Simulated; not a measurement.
# Si2Br3: from a guess to a relaxed structure, part 2 of 3

The task: take a trial cell of Si2Br3 to zero force and stress.

DFT PBE, scalar-relativistic, plane waves, PAW. Earlier steps stand in the parts before.

### 3 Coarse relaxation

The input, input.yaml:

```yaml
crystal:
  lattice:
    - [4.90557602, 0.0, 0.0]
    - [-2.45278801, 4.24835345, 0.0]
    - [0.0, 0.0, 6.02386959]
  atoms:
    - { symbol: Si, position: [0.66666667, 0.33333333, 0.5] }
    - { symbol: Si, position: [0.33333333, 0.66666667, 0.0] }
    - { symbol: Br, position: [0.0, 0.0, 0.74540001] }
    - { symbol: Br, position: [0.0, 0.0, 0.25459999] }
    - { symbol: Br, position: [0.66666667, 0.33333333, 0.0] }
basis:
  ecutwfc: 420
kpoints:
  mp_grid: { grid: [6, 6, 4] }
hamiltonian:
  xc: pbe
scf:
  occupations: { method: gaussian, width: 0.1 }
  lower_state_search: "off"
output:
  forces: true
  stress: true
  eigenvalues: true
relax:
  adjacent_minimum: "off"
  f_tol: 0.04
  max_steps: 70
  cell: { stress_tol: 0.4 }
```

Command:

```bash
$ dft run input.yaml --threads 1 --pin off --max-ram 2560MiB --backend cpu --events-out ev --progress --plain --runs-dir out
```

Standard output:

```text
Warning: RAYON_NUM_THREADS=1 ignored (pool sized by the plan → 1); use --threads N
Engine: dft, x86_64-unknown-linux-gnu
Pseudopotentials: kind: paw
Pseudopotential: Si, paw, valence charge 4, recommended cutoff 420 eV (normal), Si.paw
Pseudopotential: Br, paw, valence charge 7, recommended cutoff 420 eV (normal), Br.paw
Functional definition: PBE
  parameter kappa = 0.804
  parameter beta = 0.06672455060314922
  exchange = pbe_x(kappa = kappa, mu = beta*pi^2/3)
  correlation = pbe_c(beta = beta)
Crystal: 5 atoms, lattice volume = 125.541 Å³
Basis set: ecut = 420 eV, 2427 PW (Γ), exchange–correlation on 72×72×90 points (8 copies of the dense FFT grid, shifted against one another)
Bands: 20, of which v1, the nominal top of the filled ones, is band 15 counted from 1 (14 counted from 0)
Symmetry: 12 space group operations
Space group: P-6m2 (ITA 187), of the structure as read, at distance tolerance 5.0e-5 Å
k-points: 21 of 144 (time reversal used)
Non-local potential: Si, projectors of the file, l = 0: 2, l = 1: 2, l = 2: 2
Non-local potential: Br, projectors of the file, l = 0: 2, l = 1: 2, l = 2: 2
PAW form: soft (Blöchl's): semilocal exchange-correlation on the pseudo side does not see the compensation charge
PAW one-centre angular grid: Si, 110 points (default); XC on 64 Gauss nodes
PAW one-centre angular grid: Br, 110 points (default); XC on 64 Gauss nodes
Initial density: superposition of atomic densities (neutral atoms: chi_scale 0, normalization atom), corrected by the library's trained network
Initial wavefunctions: pseudopotential atomic-orbital guess
Functional: x = pbe(κ = 0.804, μ = 0.2195149727645171), c = pbe(β = 0.06672455060314922)
SCF iter   1: F=—  HF=-9617.869129 eV  |F-HF|=—  |Δ(HF+E_count)|=         —  Δρ=4.17e-3  dr2=3.58e-2  ethr=1.77e-3  ⟨swp⟩=8.7  Hψ=2530  notcnv=0
preconditioner: auto → Kerker (q_TF=auto, 2.137 Å⁻¹)  [metal: Δε(μ)=0.011 eV  Ē_g=7.944 eV  σ=0.100 eV  W_gap=0.06  n_scr=22 (ndim 8)  ℏωp=17.8 eV  f_vac=0.009  D(μ)=3.15/eV (n_scr^D=22)]
SCF iter   2: F=—  HF=-9617.863901 eV  |F-HF|=—  |Δ(HF+E_count)|=   5.23e-3  Δρ=2.08e-3  dr2=7.87e-3  ethr=1.23e-4  ⟨swp⟩=1.9  Hψ=724  notcnv=0
SCF iter   3: F=—  HF=-9617.862894 eV  |F-HF|=—  |Δ(HF+E_count)|=   1.01e-3  Δρ=3.37e-4  dr2=3.10e-4  ethr=2.71e-5  ⟨swp⟩=2.5  Hψ=705  notcnv=0
SCF iter   4: F=—  HF=-9617.862920 eV  |F-HF|=—  |Δ(HF+E_count)|=   2.58e-5  Δρ=1.29e-4  dr2=6.13e-5  ethr=1.07e-6  ⟨swp⟩=2.6  Hψ=683  notcnv=0
SCF iter   5: F=—  HF=-9617.862922 eV  |F-HF|=—  |Δ(HF+E_count)|=   1.58e-6  Δρ=4.03e-5  dr2=5.08e-6  ethr=2.11e-7  ⟨swp⟩=2.6  Hψ=660  notcnv=0
SCF iter   6: F=—  HF=-9617.862925 eV  |F-HF|=—  |Δ(HF+E_count)|=   3.10e-6  Δρ=1.82e-5  dr2=1.12e-6  ethr=1.75e-8  ⟨swp⟩=2.3  Hψ=665  notcnv=0
SCF iter   7: F=-9617.862927 eV  HF=-9617.862926 eV  |F-HF|=1.14e-7  |Δ(HF+E_count)|=   1.49e-6  Δρ=6.73e-6  dr2=7.67e-8  ethr=3.45e-10  ⟨swp⟩=6.7  Hψ=2327  notcnv=0
SCF 1 converged in 7 iterations: F = -9617.862927 eV  dr2 = 7.67e-8
relax step   1: F+E_penalty+E_count = -9617.86292657 eV  Δ(F+E_penalty+E_count) = +0.000e0 eV  max|allowed force component| = 4.422e-1 eV/Å  Δτ_max = 0.0000 Å  P = +2.674 GPa  Ω = 125.541 Å³  (7 SCF iters, dr2 threshold 1.00e-7 eV, accepted)
Crystal: 5 atoms, lattice volume = 129.570 Å³
Basis set: ecut = 420 eV, 2547 PW (Γ), exchange–correlation on 72×72×90 points (8 copies of the dense FFT grid, shifted against one another)
Initial density: handed on by an earlier stage of this run
Initial wavefunctions: those handed on with the density
iter 1 solved again at ethr=2.62e-5 eV; its pass at ethr=3.10e-3 eV (dr2=7.61e-3 eV) is discarded
SCF iter   1: F=—  HF=-9618.217653 eV  |F-HF|=—  |Δ(HF+E_count)|=         —  Δρ=1.96e-3  dr2=7.26e-3  ethr=2.62e-5  ⟨swp⟩=2.9  Hψ=3250  notcnv=0
preconditioner: auto → Kerker (q_TF=auto, 2.126 Å⁻¹)  [metal: Δε(μ)=0.072 eV  Ē_g=7.878 eV  σ=0.100 eV  W_gap=0.39  n_scr=22 (ndim 8)  ℏωp=17.6 eV  f_vac=0.008  D(μ)=2.76/eV (n_scr^D=20)]
SCF iter   2: F=—  HF=-9618.216686 eV  |F-HF|=—  |Δ(HF+E_count)|=   9.67e-4  Δρ=1.09e-3  dr2=2.41e-3  ethr=2.50e-5  ⟨swp⟩=1.0  Hψ=420  notcnv=0
SCF iter   3: F=—  HF=-9618.216429 eV  |F-HF|=—  |Δ(HF+E_count)|=   2.57e-4  Δρ=2.12e-4  dr2=1.08e-4  ethr=8.32e-6  ⟨swp⟩=2.3  Hψ=633  notcnv=0
SCF iter   4: F=—  HF=-9618.216421 eV  |F-HF|=—  |Δ(HF+E_count)|=   7.91e-6  Δρ=6.21e-5  dr2=2.17e-5  ethr=3.73e-7  ⟨swp⟩=2.8  Hψ=746  notcnv=0
SCF iter   5: F=—  HF=-9618.216426 eV  |F-HF|=—  |Δ(HF+E_count)|=   4.81e-6  Δρ=3.02e-5  dr2=3.46e-6  ethr=7.50e-8  ⟨swp⟩=2.4  Hψ=630  notcnv=0
SCF iter   6: F=-9618.216430 eV  HF=-9618.216429 eV  |F-HF|=3.54e-7  |Δ(HF+E_count)|=   3.35e-6  Δρ=1.06e-5  dr2=3.57e-7  ethr=1.72e-9  ⟨swp⟩=4.9  Hψ=2233  notcnv=0
SCF 2 converged in 6 iterations: F = -9618.216430 eV  dr2 = 3.57e-7
relax step   2: F+E_penalty+E_count = -9618.21642969 eV  Δ(F+E_penalty+E_count) = -3.535e-1 eV  max|allowed force component| = 6.316e-2 eV/Å  Δτ_max = 0.0477 Å  P = +0.983 GPa  Ω = 129.570 Å³  energy of the carried Pulay correction = -3.083e-4 eV  (6 SCF iters, dr2 threshold 5.00e-7 eV, accepted)
Crystal: 5 atoms, lattice volume = 130.617 Å³
Basis set: ecut = 420 eV, 2537 PW (Γ), exchange–correlation on 72×72×90 points (8 copies of the dense FFT grid, shifted against one another)
iter 1 solved again at ethr=2.63e-5 eV; its pass at ethr=3.10e-3 eV (dr2=7.63e-3 eV) is discarded
SCF iter   1: F=—  HF=-9618.443421 eV  |F-HF|=—  |Δ(HF+E_count)|=         —  Δρ=2.10e-3  dr2=7.42e-3  ethr=2.63e-5  ⟨swp⟩=2.3  Hψ=3288  notcnv=0
preconditioner: auto → Kerker (q_TF=auto, 2.123 Å⁻¹)  [metal: Δε(μ)=0.091 eV  Ē_g=7.926 eV  σ=0.100 eV  W_gap=0.48  n_scr=22 (ndim 8)  ℏωp=17.5 eV  f_vac=0.008  D(μ)=2.78/eV (n_scr^D=22)]
SCF iter   2: F=—  HF=-9618.442278 eV  |F-HF|=—  |Δ(HF+E_count)|=   1.14e-3  Δρ=1.12e-3  dr2=1.94e-3  ethr=2.56e-5  ⟨swp⟩=1.0  Hψ=420  notcnv=0
SCF iter   3: F=—  HF=-9618.442076 eV  |F-HF|=—  |Δ(HF+E_count)|=   2.02e-4  Δρ=2.21e-4  dr2=9.47e-5  ethr=6.70e-6  ⟨swp⟩=2.8  Hψ=718  notcnv=0
SCF iter   4: F=—  HF=-9618.442090 eV  |F-HF|=—  |Δ(HF+E_count)|=   1.35e-5  Δρ=5.48e-5  dr2=7.25e-6  ethr=3.26e-7  ⟨swp⟩=2.6  Hψ=709  notcnv=0
SCF iter   5: F=—  HF=-9618.442093 eV  |F-HF|=—  |Δ(HF+E_count)|=   3.30e-6  Δρ=1.87e-5  dr2=9.22e-7  ethr=2.50e-8  ⟨swp⟩=2.5  Hψ=731  notcnv=0
SCF iter   6: F=-9618.442094 eV  HF=-9618.442094 eV  |F-HF|=2.05e-7  |Δ(HF+E_count)|=   1.27e-6  Δρ=6.75e-6  dr2=1.89e-7  ethr=1.72e-9  ⟨swp⟩=6.8  Hψ=2160  notcnv=0
SCF 3 converged in 6 iterations: F = -9618.442094 eV  dr2 = 1.89e-7
relax step   3: F+E_penalty+E_count = -9618.44209444 eV  Δ(F+E_penalty+E_count) = -2.257e-1 eV  max|allowed force component| = 2.923e-1 eV/Å  Δτ_max = 0.0138 Å  P = +0.690 GPa  Ω = 130.617 Å³  energy of the carried Pulay correction = -3.868e-4 eV  (6 SCF iters, dr2 threshold 5.00e-7 eV, accepted)
[... from here on, the SCF cycles and remarks between the steps are left out ...]
relax step   4: F+E_penalty+E_count = -9618.61329188 eV  Δ(F+E_penalty+E_count) = -1.712e-1 eV  max|allowed force component| = 9.110e-2 eV/Å  Δτ_max = 0.0660 Å  P = +0.894 GPa  Ω = 131.243 Å³  energy of the carried Pulay correction = -4.334e-4 eV  (7 SCF iters, dr2 threshold 5.00e-7 eV, accepted)
relax step   5: F+E_penalty+E_count = -9618.74634216 eV  Δ(F+E_penalty+E_count) = -1.331e-1 eV  max|allowed force component| = 1.036e-1 eV/Å  Δτ_max = 0.0396 Å  P = +0.563 GPa  Ω = 133.819 Å³  energy of the carried Pulay correction = -6.230e-4 eV  (7 SCF iters, dr2 threshold 5.00e-7 eV, accepted)
relax step   6: F+E_penalty+E_count = -9618.87307947 eV  Δ(F+E_penalty+E_count) = -1.267e-1 eV  max|allowed force component| = 7.986e-3 eV/Å  Δτ_max = 0.0511 Å  P = +0.698 GPa  Ω = 134.762 Å³  energy of the carried Pulay correction = -6.915e-4 eV  (7 SCF iters, dr2 threshold 5.00e-7 eV, accepted)
relax step   7: F+E_penalty+E_count = -9618.97336265 eV  Δ(F+E_penalty+E_count) = -1.003e-1 eV  max|allowed force component| = 5.348e-2 eV/Å  Δτ_max = 0.0265 Å  P = +0.395 GPa  Ω = 136.582 Å³  energy of the carried Pulay correction = -8.222e-4 eV  (6 SCF iters, dr2 threshold 5.00e-7 eV, accepted)
relax step   8: F+E_penalty+E_count = -9619.03220630 eV  Δ(F+E_penalty+E_count) = -5.884e-2 eV  max|allowed force component| = 5.306e-2 eV/Å  Δτ_max = 0.0317 Å  P = +0.146 GPa  Ω = 138.145 Å³  energy of the carried Pulay correction = -9.331e-4 eV  (6 SCF iters, dr2 threshold 5.00e-7 eV, accepted)
relax step   9: F+E_penalty+E_count = -9619.03901712 eV  Δ(F+E_penalty+E_count) = -6.811e-3 eV  max|allowed force component| = 6.534e-3 eV/Å  Δτ_max = 0.0202 Å  P = -0.003 GPa  Ω = 139.149 Å³  energy of the carried Pulay correction = -1.004e-3 eV  (5 SCF iters, dr2 threshold 5.00e-7 eV, accepted)
relax step  10: F+E_penalty+E_count = -9619.18175645 eV  Δ(F+E_penalty+E_count) = -1.427e-1 eV  max|allowed force component| = 1.220e-2 eV/Å  Δτ_max = 0.0000 Å  P = +0.951 GPa  Ω = 139.149 Å³  stress off target by 2.69e0 GPa  SCF on the basis re-selected at this cell (its energy is not comparable with the rows above)  (7 SCF iters)
relax step  11: F+E_penalty+E_count = -9619.25053577 eV  Δ(F+E_penalty+E_count) = -6.878e-2 eV  max|allowed force component| = 3.553e-2 eV/Å  Δτ_max = 0.0254 Å  P = +0.518 GPa  Ω = 143.028 Å³  energy of the carried Pulay correction = -3.087e-4 eV  (6 SCF iters, dr2 threshold 5.00e-7 eV, accepted)
relax step  12: F+E_penalty+E_count = -9619.28126203 eV  Δ(F+E_penalty+E_count) = -3.073e-2 eV  max|allowed force component| = 2.784e-1 eV/Å  Δτ_max = 0.0652 Å  P = +0.736 GPa  Ω = 146.339 Å³  energy of the carried Pulay correction = -6.175e-4 eV  (7 SCF iters, dr2 threshold 5.00e-7 eV, accepted)
relax step  13: F+E_penalty+E_count = -9619.31502953 eV  Δ(F+E_penalty+E_count) = -3.377e-2 eV  max|allowed force component| = 8.306e-2 eV/Å  Δτ_max = 0.0113 Å  P = +0.257 GPa  Ω = 150.689 Å³  energy of the carried Pulay correction = -1.088e-3 eV  (6 SCF iters, dr2 threshold 5.00e-7 eV, accepted)
relax step  14: F+E_penalty+E_count = -9619.32186486 eV  Δ(F+E_penalty+E_count) = -6.835e-3 eV  max|allowed force component| = 3.169e-2 eV/Å  Δτ_max = 0.0151 Å  P = -0.004 GPa  Ω = 154.394 Å³  energy of the carried Pulay correction = -1.558e-3 eV  (6 SCF iters, dr2 threshold 5.00e-7 eV, accepted)
Basis set: ecut = 420 eV, 3049 PW (Γ), exchange–correlation on 60×60×128 points (8 copies of the dense FFT grid, shifted against one another)
iter 1 solved again at ethr=1.61e-7 eV; its pass at ethr=3.10e-3 eV (dr2=4.68e-5 eV) is discarded
SCF iter   1: F=—  HF=-9619.325816 eV  |F-HF|=—  |Δ(HF+E_count)|=         —  Δρ=1.10e-4  dr2=2.08e-6  ethr=1.61e-7  ⟨swp⟩=4.4  Hψ=4016  notcnv=0
preconditioner: auto → Kerker (q_TF=auto, 2.065 Å⁻¹)  [metal: Δε(μ)=0.072 eV  Ē_g=5.937 eV  σ=0.100 eV  W_gap=0.36  n_scr=24 (ndim 8)  ℏωp=14.3 eV  f_vac=0.002  D(μ)=1.89/eV (n_scr^D=4)]
SCF iter   2: F=—  HF=-9619.325863 eV  |F-HF|=—  |Δ(HF+E_count)|=   4.73e-5  Δρ=5.91e-5  dr2=6.16e-7  ethr=7.17e-9  ⟨swp⟩=2.0  Hψ=716  notcnv=0
SCF iter   3: F=—  HF=-9619.325872 eV  |F-HF|=—  |Δ(HF+E_count)|=   9.01e-6  Δρ=2.01e-6  dr2=1.30e-8  ethr=2.13e-9  ⟨swp⟩=2.0  Hψ=734  notcnv=0
SCF iter   4: F=—  HF=-9619.325872 eV  |F-HF|=—  |Δ(HF+E_count)|=   5.46e-9  Δρ=7.79e-7  dr2=5.02e-9  ethr=1.10e-11  ⟨swp⟩=6.5  Hψ=1927  notcnv=0
SCF iter   5: F=-9619.325872 eV  HF=-9619.325872 eV  |F-HF|=6.57e-10  |Δ(HF+E_count)|=   1.26e-9  Δρ=3.49e-7  dr2=1.19e-9  ethr=1.10e-11  ⟨swp⟩=4.0  Hψ=1429  notcnv=0
SCF 15 converged in 5 iterations: F = -9619.325872 eV  dr2 = 1.19e-9
relax step  15: F+E_penalty+E_count = -9619.32587222 eV  Δ(F+E_penalty+E_count) = -4.007e-3 eV  max|allowed force component| = 3.188e-2 eV/Å  Δτ_max = 0.0000 Å  P = +0.024 GPa  Ω = 154.394 Å³  stress off target by 3.02e-2 GPa  SCF on the basis re-selected at this cell (its energy is not comparable with the rows above)  (5 SCF iters)
basis re-selected at this cell: Δ(F+E_penalty+E_count) = -4.007e-3 eV, ΔP = +0.028 GPa vs the last step (what re-selecting the basis moved, of the pressure what is left beyond the Pulay correction that the steps carried, after the strain that the cell walked since its last selection, with what the two solves' SCF thresholds leave and, on support functions, any second-order correction that the steps lacked; it is no measure of the basis error at this ecutwfc). The dense FFT grid was sized anew with the basis: this SCF ran on 30×30×64 points, the steps before it on 30×30×60, so part of this shift can come from that change (see relax.cell in the input reference). This SCF's stress stands 3.02e-2 GPa from its target on what of the cell is left free (relax.cell.stress_tol is 4.00e-1 GPa) and its largest allowed force component is 3.19e-2 eV/Å (relax.f_tol is 4.00e-2 eV/Å): within both
SCF converged after 5 iterations
Free energy (F): -9619.325872 eV
Harris-Foulkes:  -9619.325872 eV  (|F-HF|=6.57e-10)
Internal energy: -9619.316425 eV  (E = F + TS)
E sigma→0 (E₀):  -9619.321149 eV
Entropy (-TS):   -0.009447 eV (-1.889 meV/atom)
Fermi energy:    4.394032 eV
--- Per-component energies (eV) ---
  E_band       = -77.281918
  E_kinetic    = 466.026439
  E_local      = -778.521380  (includes V_loc(G=0)·N_el)
  E_nonlocal   = 264.612532
  E_hartree    = 201.361547
  E_xc         = -896.867832
  E_vxc        = -394.544343  (∫ρ·V_xc dr)
  E_paw        = -7763.177861  (= ΣΔE_a)
  E_vpaw       = -37.578520  (= ΣTr[D̂ρ^β])
  E_aug_tail   = 0.000017  (compensation charges beyond the density's cutoff)
  E_ewald      = -1112.749888
  E_smearing   = -0.009447  (= −TS)
  E_closure    = 0.000000  (closes the sum)
  Σ components = -9619.325872   (vs F -9619.325872, Δ=0.00e0)
--- Forces (eV/Å), atoms counted from 1 ---
  atom   1  Si     0.00000000     0.00000000     0.00000000
  atom   2  Si     0.00000000     0.00000000     0.00000000
  atom   3  Br     0.00000000    -0.00000000    -0.03187557
  atom   4  Br     0.00000000    -0.00000000     0.03187557
  atom   5  Br     0.00000000    -0.00000000     0.00000000
  max |Σ_I F_I| component: 3.70e-16 eV/Å
--- Stress (GPa, compression-positive) ---
        0.030157       0.000000       0.000000
        0.000000       0.030157       0.000000
        0.000000       0.000000       0.011893
  P = ⅓ Tr σ = 0.0241 GPa (0.241 kbar)
--- Band table (eV; the first three rows and the last of 21) ---
  k-point 0: bands = ["-13.0963", "-11.6332", "-11.2025", "-3.6558", "-1.5854", "-1.4792", "-1.4792", "-0.9441", "0.5812", "0.5812", "1.0751", "1.2857", "1.2857", "1.5970", "4.3299", "4.7264", "4.7264", "5.1780", "5.1780", "6.0124"]
  k-point 1: bands = ["-13.0955", "-11.6415", "-11.1942", "-3.6605", "-1.5976", "-1.4790", "-1.4790", "-0.9442", "0.5830", "0.5830", "1.1785", "1.2808", "1.2808", "1.5476", "4.2704", "4.7746", "4.7746", "5.1316", "5.1316", "5.9153"]
  k-point 2: bands = ["-13.0946", "-11.6495", "-11.1862", "-3.6653", "-1.6093", "-1.4788", "-1.4788", "-0.9444", "0.5848", "0.5848", "1.2758", "1.2758", "1.3824", "1.3988", "4.2080", "4.8408", "4.8408", "5.0672", "5.0672", "5.8323"]
  k-point 20: bands = ["-12.7563", "-11.4065", "-11.0539", "-4.9241", "-3.9655", "-2.6871", "-0.7840", "-0.6059", "-0.2028", "-0.1640", "0.5010", "1.7569", "2.0677", "3.2103", "3.7840", "5.4401", "5.4665", "5.4690", "5.9939", "8.1901"]
--- Relaxed structure (13 steps of the walk, 13 accepted, 2 SCFs on fresh bases) ---
  F+E_penalty+E_count = -9619.32587222 eV   max|allowed force component| = 3.188e-2 eV/Å   (the final SCF, on the basis selected at the relaxed cell)
  cell:  # Å, volume = 154.3943 Å³
    - [4.360148764055649, 6.037888233954825e-33, 0.0]
    - [-2.1800743820278243, 3.775999593951515, 0.0]
    - [0.0, 0.0, 9.37773851144305]
  atoms:
    - { symbol: Si, position: [0.6666666666666667, 0.33333333333333337, 0.5] }
    - { symbol: Si, position: [0.3333333333333333, 0.6666666666666666, -3.4556992645190524e-19] }
    - { symbol: Br, position: [1.7763568307148543e-17, -3.700743411970602e-17, 0.6767345204500718] }
    - { symbol: Br, position: [1.7763568307148543e-17, -3.700743411970602e-17, 0.323265479549928] }
    - { symbol: Br, position: [0.6666666666666667, 0.33333333333333337, -3.4556992645190524e-19] }
```

Wall time 2.8 min (1 thread of Intel Xeon at 2.50GHz (Skylake/Cascade Lake), shared host); peak memory 0.39 GiB.

Relaxation path:

| step | energy from step 1 (eV/cell) | largest force component (eV/Å) | pressure (GPa) | volume (Å³) |
| --- | --- | --- | --- | --- |
| 1 | 0.0000 | 0.4422 | 2.67 | 125.54 |
| 2 | -0.3535 | 0.0632 | 0.98 | 129.57 |
| 3 | -0.5792 | 0.2923 | 0.69 | 130.62 |
| 4 | -0.7504 | 0.0911 | 0.89 | 131.24 |
| 5 | -0.8834 | 0.1036 | 0.56 | 133.82 |
| 6 | -1.0102 | 0.0080 | 0.70 | 134.76 |
| 7 | -1.1104 | 0.0535 | 0.40 | 136.58 |
| 8 | -1.1693 | 0.0531 | 0.15 | 138.15 |
| 9 | -1.1761 | 0.0065 | 0.00 | 139.15 |
| 10 | -1.3188 | 0.0122 | 0.95 | 139.15 |
| 11 | -1.3876 | 0.0355 | 0.52 | 143.03 |
| 12 | -1.4183 | 0.2784 | 0.74 | 146.34 |
| 13 | -1.4521 | 0.0831 | 0.26 | 150.69 |
| 14 | -1.4589 | 0.0317 | 0.00 | 154.39 |
| 15 | -1.4629 | 0.0319 | 0.02 | 154.39 |

Step 1 is the start. Steps 10, 15 each repeat the geometry before them on a plane-wave basis chosen anew, so the energy can jump there without any move.

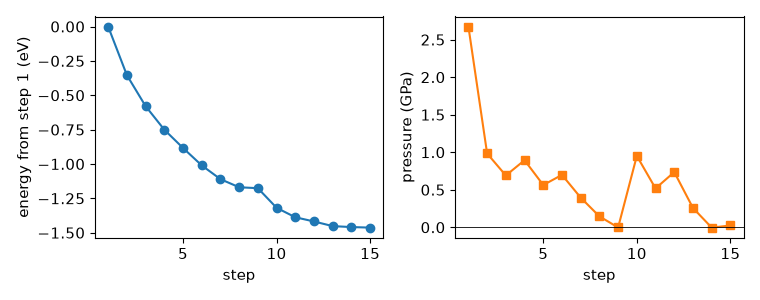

Energy and pressure along the relaxation.

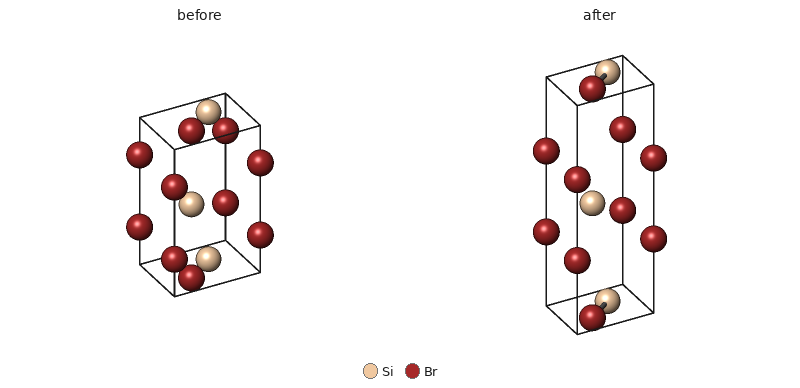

Before and after, at one scale.

|  | before | after | change |
| --- | --- | --- | --- |
| a (Å) | 4.906 | 4.360 | -11.1 % |
| b (Å) | 4.906 | 4.360 | -11.1 % |
| c (Å) | 6.024 | 9.378 | +55.7 % |
| volume (Å³/atom) | 25.11 | 30.88 | +23.0 % |
| shortest distance (Å) | 2.832 | 2.517 | -11.1 % |
| space group (0.01 Å) | P-6m2 | P-6m2 | same |

The end holds layers, chains or molecules that no bond joins, and this functional has no dispersion term, so the space between them comes out too large.

Forces and stress were held to the start's 12 operations: a distortion of lower symmetry was not tested.

[end of part 2 of 3]
